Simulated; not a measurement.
ZnS

```cif
data_structure
_symmetry_space_group_name_H-M 'P 1'
_symmetry_Int_Tables_number 1
_cell_length_a 3.7814
_cell_length_b 3.7814
_cell_length_c 6.2087
_cell_angle_alpha 90.000
_cell_angle_beta 90.000
_cell_angle_gamma 120.000
_cell_volume 76.89
loop_
_atom_site_label
_atom_site_type_symbol
_atom_site_fract_x
_atom_site_fract_y
_atom_site_fract_z
_atom_site_occupancy
Zn1 Zn 0.33333 0.66667 0.00544 1
Zn2 Zn 0.66667 0.33333 0.50544 1
S1 S 0.33333 0.66667 0.37956 1
S2 S 0.66667 0.33333 0.87956 1
```

Space group P6₃mc.

Theory: DFT PBEsol, scalar-relativistic, plane waves, PAW.

The density is the valence pseudo-density of a PAW calculation; it isn't the true density close to the nuclei.

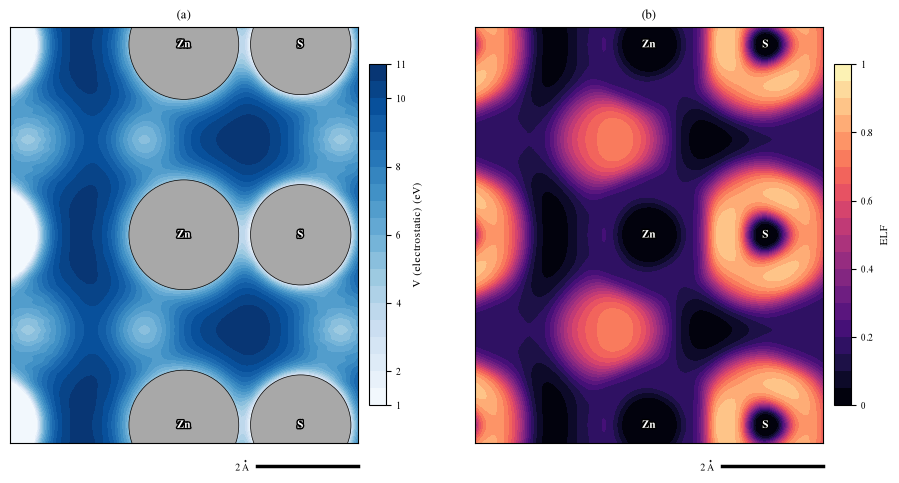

Figure 1. (a) electrostatic potential energy of an electron; (b) ELF on the (11̄0) plane of the conventional cell. Grey discs cover the atomic cores in the potential map.

Q: What do the fields say about this system?

A: The plane passes through Zn and S nuclei. Zn–S (2.32 Å): the ELF peaks at about 0.90 in the valence shell of S, 0.9 Å from its nucleus, and is about 0.55 at the midpoint. Outside the cores the potential energy rises away from the atoms and is highest about 2.2 Å from the nearest atoms; its zero is arbitrary.

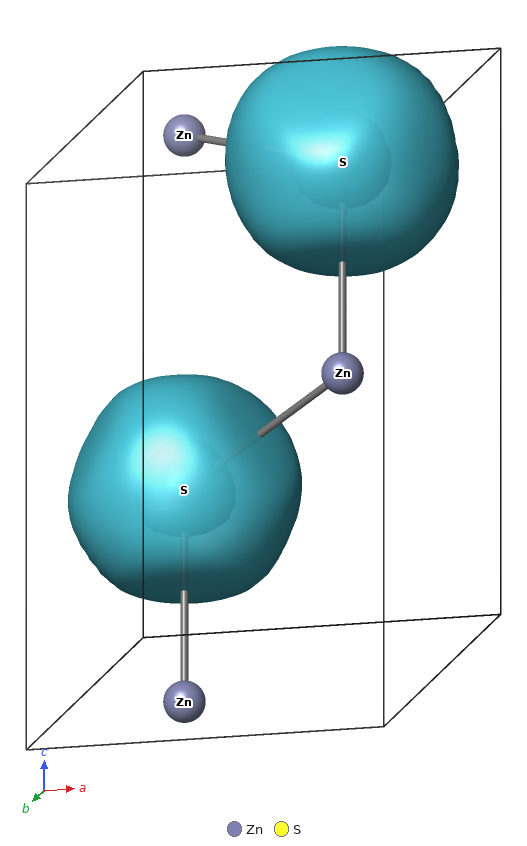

Figure 2. Isosurface of the ELF at 0.65 (cyan), seen at an oblique angle. Only the valence region is drawn (cores and ρ < 0.01 e/Å³ removed). Sticks mark near contacts.

Q: Identify the bonds, lone pairs and shells in this picture.

A: The ELF exceeds this value in two regions wrapped around S (the valence shell of each), counted in one cell of 4 atoms. Any copies at cell faces, edges or corners count once.

Q: Metal or insulator at this level of theory?

A: It is gapped, with a Kohn–Sham gap of 2.2 eV on the k-point mesh (the band edges may lie off the mesh, which would make the gap smaller).

Cost: a run of the PBEsol single point behind this (4 atoms in its input) took 25 s of wall time on one thread of Arm Neoverse N1, with a peak memory of 0.37 GiB. The command was `dft run input.yaml --threads 1 --pin off --max-ram 2048MiB --backend cpu --events-out ev --progress --plain --runs-dir out`. The host was shared, and the program was a development build.
